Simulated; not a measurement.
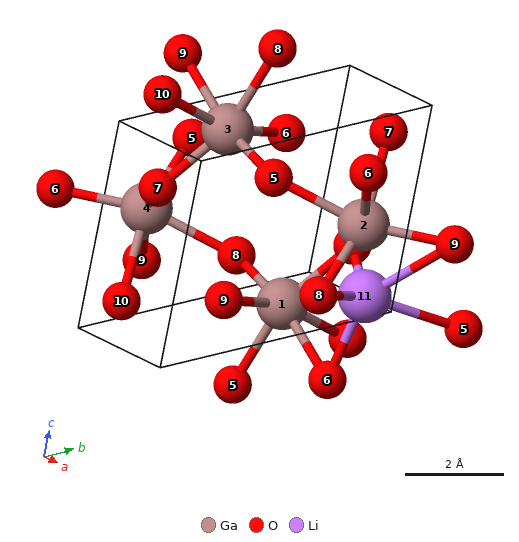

The input geometry (ball-and-stick view of the reduced cell, seen slightly off an axis; bonded neighbours outside the cell are drawn too; atoms are numbered from 1 in the order of the input).

**LiGa4O6 (charge +1): single-point calculation**

LiGa4O6 (defect cell, 11 atoms in the cell, total charge +1), computed with DFT PBEsol, scalar-relativistic, plane waves, PAW, PAW set soft_1, no spin polarisation.

The structure derives from an entry of the Crystallography Open Database. Figures and captions count atoms from 1; the log counts them from 0 in places.

**The input**
```yaml
crystal:
  lattice:
    - [2.5002103636, 1.4434971265, 4.4832021753]
    - [-2.5002103636, 1.4434971265, 4.4832021753]
    - [0.0, -2.8869942529, 4.4832021753]
  atoms:
    - { symbol: Ga, position: [0.3557073131, 0.3557073131, 0.3557073131] }
    - { symbol: Ga, position: [0.1442926869, 0.1442926869, 0.1442926869] }
    - { symbol: Ga, position: [0.6442926869, 0.6442926869, 0.6442926869] }
    - { symbol: Ga, position: [0.8557073131, 0.8557073131, 0.8557073131] }
    - { symbol: O, position: [0.5527715143, 0.9472284857, 0.25] }
    - { symbol: O, position: [0.25, 0.5527715143, 0.9472284857] }
    - { symbol: O, position: [0.9472284857, 0.25, 0.5527715143] }
    - { symbol: O, position: [0.4472284857, 0.0527715143, 0.75] }
    - { symbol: O, position: [0.75, 0.4472284857, 0.0527715143] }
    - { symbol: O, position: [0.0527715143, 0.75, 0.4472284857] }
    - { symbol: Li, position: [0.0985947834, 0.9013662978, 0.0867414053] }
total_charge: 1
basis:
  ecutwfc: 420
kpoints:
  mp_grid: { grid: [6, 6, 6] }
hamiltonian:
  xc: pbesol
  pseudopotentials: { kind: paw, paw: { folder: soft_1 } }
scf:
  occupations: { method: gaussian, width: 0.05 }
output:
  forces: true
  stress: true
  eigenvalues: true
  write_density: true
  write_potential: true
  elf: true
  volumetric_format: npy
```

Machine: 4 threads of Arm Neoverse N1, 24 GiB of memory available, shared host.

Launched with:
```bash
dft run input.yaml --threads 4 --pin off --max-ram 8192MiB --backend cpu --events-out ev --progress --plain --runs-dir out
```

**The program's output**
```
Warning: [file] the record states the generating functional pbe (its physics header spells it `PBE`), which answers neither for hamiltonian.xc's functional nor for the pbesol family's — results may be inconsistent (PPs are generated against a specific XC)
Warning: [file] the record states the generating functional pbe (its physics header spells it `PBE`), which answers neither for hamiltonian.xc's functional nor for the pbesol family's — results may be inconsistent (PPs are generated against a specific XC)
Warning: [file] the record states the generating functional pbe (its physics header spells it `PBE`), which answers neither for hamiltonian.xc's functional nor for the pbesol family's — results may be inconsistent (PPs are generated against a specific XC)
Engine: dft, aarch64-unknown-linux-gnu
Pseudopotentials: kind: paw
Pseudopotential: Ga, paw, valence charge 13, recommended cutoff 420 eV (normal), [file]
Pseudopotential: O, paw, valence charge 6, recommended cutoff 420 eV (normal), [file]
Pseudopotential: Li, paw, valence charge 3, recommended cutoff 420 eV (normal), [file]
Functional definition: PBEsol
  exchange = pbesol_x
  correlation = pbesol_c
Crystal: 11 atoms, lattice volume = 97.081 Å³
Basis set: ecut = 420 eV, 1899 PW (Γ), exchange–correlation on 72×72×72 points (8 copies of the dense FFT grid, shifted against one another)
Bands: 56, of which v1, the nominal top of the filled ones, is band 45 counted from 1 (44 counted from 0)
Symmetry: 1 space group operations
Space group: P1 (ITA 1), of the structure as read, at distance tolerance 4.6e-5 Å
k-points: 112 of 216 (time reversal used)
Non-local potential: Ga, projectors of the file, l = 0: 2, l = 1: 2, l = 2: 3, l = 3: 1
Non-local potential: O, projectors of the file, l = 0: 2, l = 1: 2, l = 2: 1
Non-local potential: Li, projectors of the file, l = 0: 3, l = 1: 2, l = 2: 1
PAW form: soft (Blöchl's): semilocal exchange-correlation on the pseudo side does not see the compensation charge
PAW frozen core: Ga, regenerated for the run's functional, and the local potential with it (the file was generated under x = pbe(κ = 0.804, μ = 0.2195149727645171), c = pbe(β = 0.06672455060314922))
PAW frozen core: O, regenerated for the run's functional, and the local potential with it (the file was generated under x = pbe(κ = 0.804, μ = 0.2195149727645171), c = pbe(β = 0.06672455060314922))
PAW one-centre angular grid: Ga, 590 points (default); XC on 64 Gauss nodes
PAW one-centre angular grid: O, 110 points (default); XC on 64 Gauss nodes
PAW one-centre angular grid: Li, 110 points (default); XC on 64 Gauss nodes
Initial density: superposition of atomic densities (chi_scale 0.1, normalization cell, long waves kept (reshape's long-wave potential 0.02 eV rms))
Initial wavefunctions: pseudopotential atomic-orbital guess
Functional: x = pbesol(κ = 0.804, μ = 0.12345679012345678), c = pbesol(β = 0.046)
SCF iter   1: F=—  HF=-18560.591951 eV  |F-HF|=—  |Δ(HF+E_count)|=         —  Δρ=1.68e-1  dr2=1.29e1  ethr=3.10e-3  ⟨swp⟩=5.8  Hψ=23179  notcnv=0  defer=30
preconditioner: auto → Resta (q_TF=auto, 2.694 Å⁻¹)  ε∞=4.2  [insulator: Δε(μ)=2.778 eV  Ē_g=19.874 eV  σ=0.050 eV  W_gap=1.00  n_scr=26 (ndim 8)  ℏωp=35.4 eV  f_vac=0.000  D(μ)=0.00/eV (n_scr^D=0)  ε∞_Penn≈4.2]
SCF iter   2: F=—  HF=-18556.179216 eV  |F-HF|=—  |Δ(HF+E_count)|=    4.41e0  Δρ=7.35e-2  dr2=2.96e0  ethr=3.10e-3  ⟨swp⟩=2.2  Hψ=12212  notcnv=0  defer=625
SCF iter   3: F=—  HF=-18554.759165 eV  |F-HF|=—  |Δ(HF+E_count)|=    1.42e0  Δρ=2.20e-2  dr2=3.34e-1  ethr=3.10e-3  ⟨swp⟩=2.1  Hψ=10521  notcnv=0  defer=625
SCF iter   4: F=—  HF=-18554.564323 eV  |F-HF|=—  |Δ(HF+E_count)|=   1.95e-1  Δρ=6.86e-3  dr2=3.31e-2  ethr=3.71e-4  ⟨swp⟩=2.4  Hψ=11339  notcnv=0  defer=631
SCF iter   5: F=—  HF=-18554.588868 eV  |F-HF|=—  |Δ(HF+E_count)|=   2.45e-2  Δρ=1.56e-3  dr2=1.96e-3  ethr=3.67e-5  ⟨swp⟩=2.0  Hψ=10780  notcnv=0  defer=633
SCF iter   6: F=—  HF=-18554.589022 eV  |F-HF|=—  |Δ(HF+E_count)|=   1.54e-4  Δρ=3.69e-4  dr2=1.54e-4  ethr=2.17e-6  ⟨swp⟩=2.1  Hψ=9858  notcnv=0  defer=632
SCF iter   7: F=—  HF=-18554.589209 eV  |F-HF|=—  |Δ(HF+E_count)|=   1.87e-4  Δρ=2.50e-4  dr2=3.73e-5  ethr=1.72e-7  ⟨swp⟩=2.0  Hψ=10530  notcnv=0  defer=632
SCF iter   8: F=—  HF=-18554.589161 eV  |F-HF|=—  |Δ(HF+E_count)|=   4.78e-5  Δρ=5.68e-5  dr2=3.34e-6  ethr=4.14e-8  ⟨swp⟩=2.0  Hψ=10608  notcnv=0  defer=632
SCF iter   9: F=—  HF=-18554.589172 eV  |F-HF|=—  |Δ(HF+E_count)|=   1.01e-5  Δρ=1.41e-5  dr2=2.00e-7  ethr=3.71e-9  ⟨swp⟩=2.0  Hψ=9831  notcnv=0  defer=632
SCF iter  10: F=-18554.589172 eV  HF=-18554.589172 eV  |F-HF|=3.91e-9  |Δ(HF+E_count)|=   1.59e-7  Δρ=3.24e-6  dr2=1.08e-8  ethr=1.11e-10  ⟨swp⟩=15.2  Hψ=45853  notcnv=0
SCF 1 converged in 10 iterations: F = -18554.589172 eV  dr2 = 1.08e-8
  greatest PAW one-centre occupation: 1.001 electrons in one spin orbital (limit 2), on the Li atom at site 10 (counted from 0), in its partial waves of l = 0
```

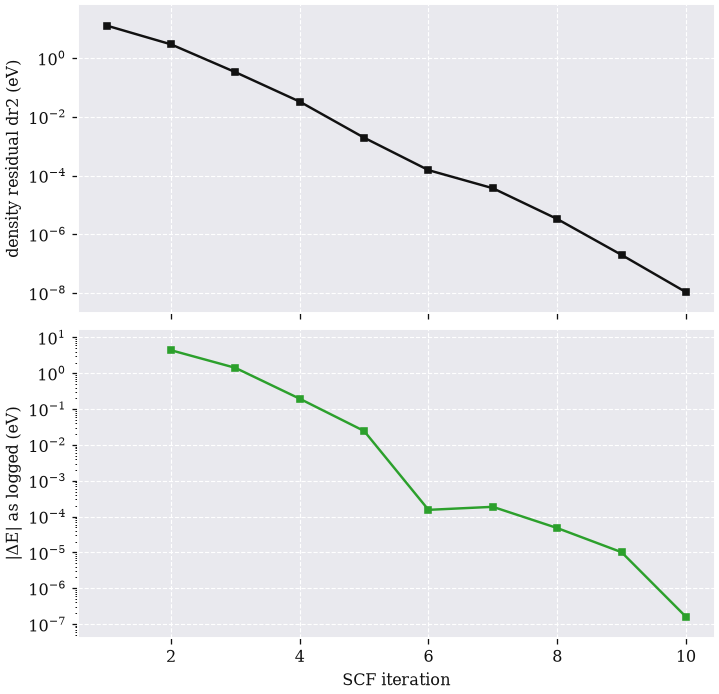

Convergence of the self-consistent field: density residual dr2 and size of the energy change against the SCF iteration. The residual falls at every step.

```
SCF converged after 10 iterations
Free energy (F): -18554.589172 eV
Harris-Foulkes:  -18554.589172 eV  (|F-HF|=3.91e-9)
Internal energy: -18554.589172 eV  (E = F + TS)
E sigma→0 (E₀):  -18554.589172 eV
Fermi energy:    10.923110 eV
--- Per-component energies (eV) ---
  E_band       = -26.385689
  E_kinetic    = 1476.016976
  E_local      = -6306.935051  (includes V_loc(G=0)·N_el)
  E_nonlocal   = -46.339460
  E_hartree    = 3796.559773
  E_xc         = -674.372553
  E_vxc        = -768.840906  (∫ρ·V_xc dr)
  E_paw        = -8812.320552  (= ΣΔE_a)
  E_vpaw       = -1973.411943  (= ΣTr[D̂ρ^β])
  E_aug_tail   = 0.004199  (compensation charges beyond the density's cutoff)
  E_ewald      = -7990.866149
  E_core_change = 3.663644  (= ΣΔE_core)
  E_smearing   = -0.000000  (= −TS)
  E_closure    = -0.000000  (closes the sum)
  E_deformation_potential = 20.225768  (in the stress; not in F)
  Σ components = -18554.589172   (vs F -18554.589172, Δ=0.00e0)
--- Forces (eV/Å), atoms counted from 1 ---
  atom   1  Ga     1.24386061    -0.69856472    -0.27738776
  atom   2  Ga    -2.74400125     1.21156965     8.91923731
  atom   3  Ga     0.42282458    -0.14948661    -0.77235449
  atom   4  Ga    -0.38485257     0.05741538    -0.99350471
  atom   5  O      0.24045665     0.19671563     0.31497848
  atom   6  O     -0.47296270    -0.00160242     0.50074311
  atom   7  O      0.19761035    -0.05631488     0.14485920
  atom   8  O     -0.16068821    -0.66642380    -0.05215868
  atom   9  O      0.48209492    -0.04731579    -0.19971963
  atom  10  O      0.40333022    -2.03074461     1.49537164
  atom  11  Li     0.77230992     2.18477801    -9.08008315
  max |Σ_I F_I| component: 2.58e-5 eV/Å
--- Stress (GPa, compression-positive) ---
       12.573876      -3.345661      -4.922955
       -3.345672      16.280160      -0.516956
       -4.922956      -0.516945      34.880964
  P = ⅓ Tr σ = 21.2450 GPa (212.450 kbar)
--- Band table (eV; the first three rows and the last of 112) ---
  k-point 0: bands = ["-34.3142", "-9.3735", "-7.8796", "-7.5143", "-7.3831", "-7.1696", "-7.0610", "-3.5314", "-3.4569", "-3.4091", "-3.2275", "-3.2092", "-2.8184", "-2.7872", "-2.6956", "-2.6552", "-2.6352", "-2.6079", "-2.5468", "-2.5356", "-2.4837", "-2.4661", "-2.4158", "-2.3103", "-2.2883", "-1.7355", "-1.7303", "2.2083", "2.9268", "4.1653", "4.1958", "5.3154", "5.3404", "5.6634", "5.8433", "6.3222", "8.3603", "8.4565", "8.5725", "8.8058", "8.9919", "9.1358", "9.2709", "9.3617", "9.3692", "12.3094", "15.6298", "16.1680", "18.1301", "19.4393", "19.5850", "19.6748", "19.8616", "20.3285", "20.7739", "21.5849"]
  k-point 1: bands = ["-34.3141", "-9.2650", "-7.9091", "-7.5631", "-7.3917", "-7.2107", "-7.0909", "-3.5378", "-3.4558", "-3.3946", "-3.2287", "-3.1979", "-2.8078", "-2.7797", "-2.7006", "-2.6509", "-2.6361", "-2.5864", "-2.5534", "-2.5403", "-2.4892", "-2.4663", "-2.4086", "-2.3204", "-2.2962", "-1.8432", "-1.7652", "2.3594", "2.8806", "3.7595", "4.6564", "4.9497", "5.7444", "6.0397", "6.3577", "6.6822", "7.6831", "8.1969", "8.3475", "8.6918", "8.8446", "8.9367", "9.0901", "9.3346", "9.4262", "13.0917", "15.8506", "16.2507", "17.7886", "18.6191", "19.1296", "20.0379", "20.4174", "20.7872", "20.9852", "21.4012"]
  k-point 2: bands = ["-34.3141", "-8.9680", "-8.0887", "-7.6435", "-7.4062", "-7.2874", "-7.1374", "-3.5454", "-3.4524", "-3.3771", "-3.2348", "-3.1710", "-2.7827", "-2.7493", "-2.7034", "-2.6575", "-2.6394", "-2.5875", "-2.5657", "-2.5260", "-2.4990", "-2.4603", "-2.4062", "-2.3315", "-2.2669", "-2.0289", "-1.8906", "2.5919", "3.2039", "3.2785", "4.7751", "5.5103", "6.1412", "6.3275", "6.7678", "7.0455", "7.3803", "7.6995", "7.9181", "8.4434", "8.5530", "8.6970", "8.8233", "9.2728", "9.4349", "14.4926", "15.8079", "16.4328", "17.0647", "18.1879", "18.8473", "19.9403", "20.4213", "20.7650", "21.1274", "21.5821"]
  k-point 111: bands = ["-34.3141", "-8.6833", "-8.3826", "-7.8287", "-7.3828", "-7.3061", "-7.0763", "-3.5418", "-3.4593", "-3.3957", "-3.2226", "-3.1987", "-2.7657", "-2.7530", "-2.7379", "-2.6269", "-2.6187", "-2.5944", "-2.5766", "-2.5531", "-2.4424", "-2.4277", "-2.3557", "-2.2866", "-2.2356", "-2.0140", "-1.9721", "3.2366", "3.3414", "4.8731", "5.1238", "5.3250", "5.4134", "5.5920", "5.7561", "6.6822", "7.0989", "7.7021", "7.9585", "7.9858", "8.1292", "8.8078", "9.0150", "9.3052", "9.3813", "14.8586", "15.2557", "17.1636", "17.4585", "18.4689", "19.0359", "20.2335", "20.6097", "20.9035", "21.0754", "21.4492"]
```

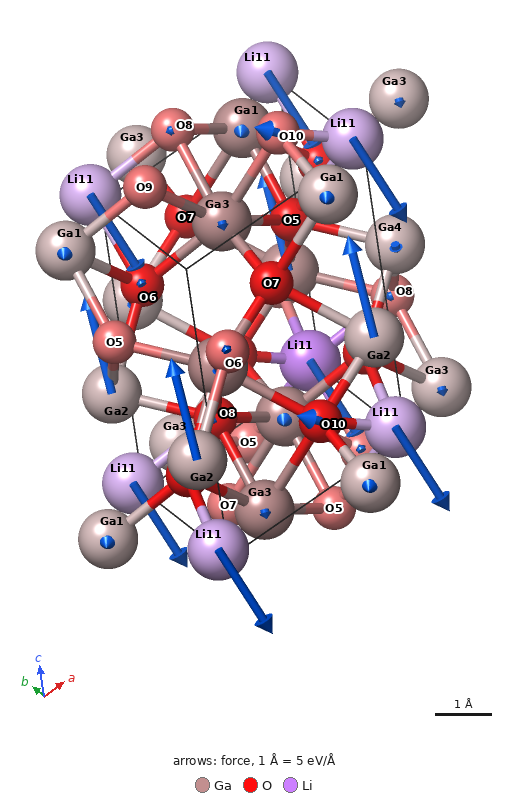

Forces on the atoms as blue arrows (ball-and-stick view of the reduced cell, seen slightly off an axis; neighbours outside the cell are drawn fainter; atoms are numbered from 1 in the order of the input); the smallest are left out. The largest act on Ga2 (9.41 eV/Å); Li11 (9.37 eV/Å). The geometry is not a stationary point of this energy.

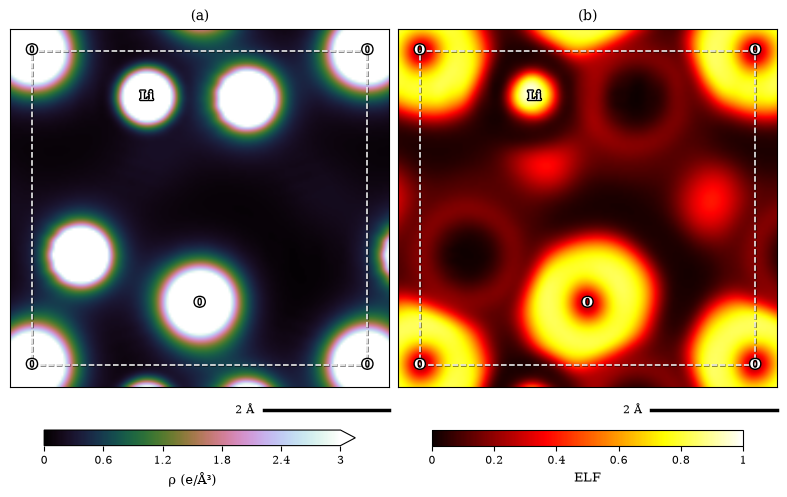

(a) valence electron density; (b) electron localisation function on the (101) plane of the calculation cell. Atoms in the plane: O and Li. Away from the nuclei the density in this plane falls to 0.04 e/Å³ at its lowest. The strong features right at Li lie inside the PAW spheres (semicore, d or f shells) and say nothing about bonding. In a PAW calculation such maps are meaningful between the atoms, not at the nuclei.

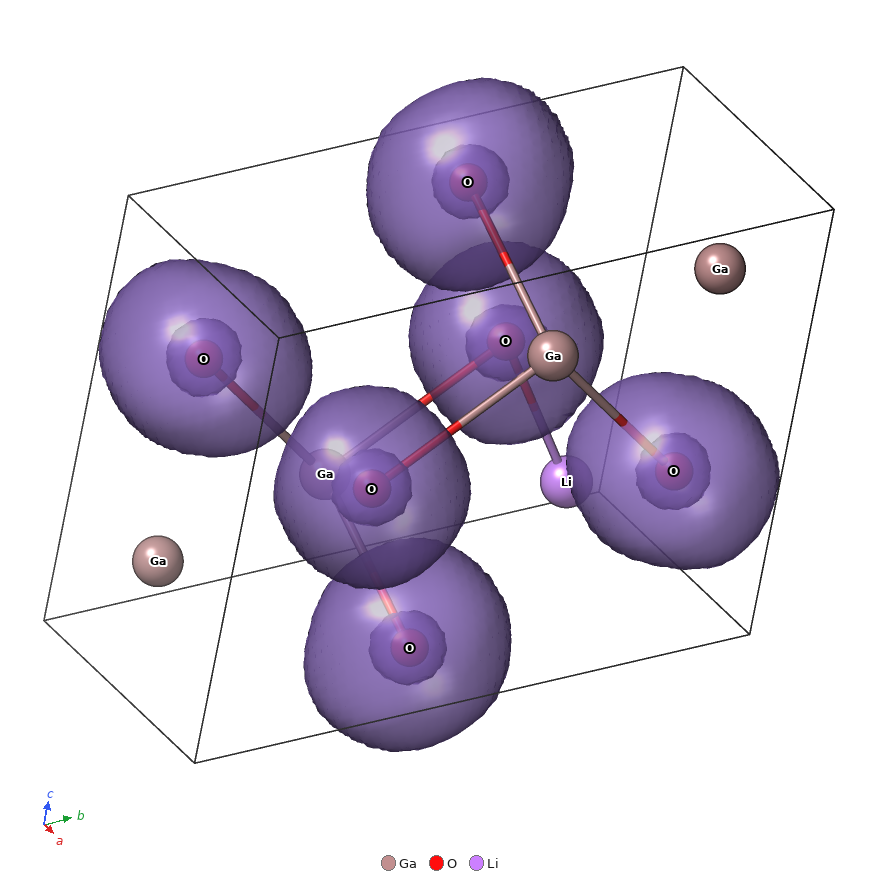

Isosurface of the electron localisation function at 0.65 (purple), seen slightly off an axis. Only the valence region is drawn (cores and ρ < 0.01 e/Å³ removed). Sticks mark near contacts. The outline is the calculation cell. Profiles from the grid: Li–O (1.54 Å): the ELF is about 0.65 at the midpoint. Ga–O (1.93 Å): the ELF is about 0.35 at the midpoint.

**Key numbers**

```csv
quantity,value
outcome,converged
electrons treated,90
free energy,−18554.5892 eV
Fermi energy,10.923 eV
gap on the k-point mesh,2.77 eV
pressure,21.24 GPa
largest force (length of the vector),9.410 eV/Å
wall time,48 s (CPU time 3.1 min)
peak memory,0.72 GiB
```

Warnings of the run: the PAW datasets were made with another functional.
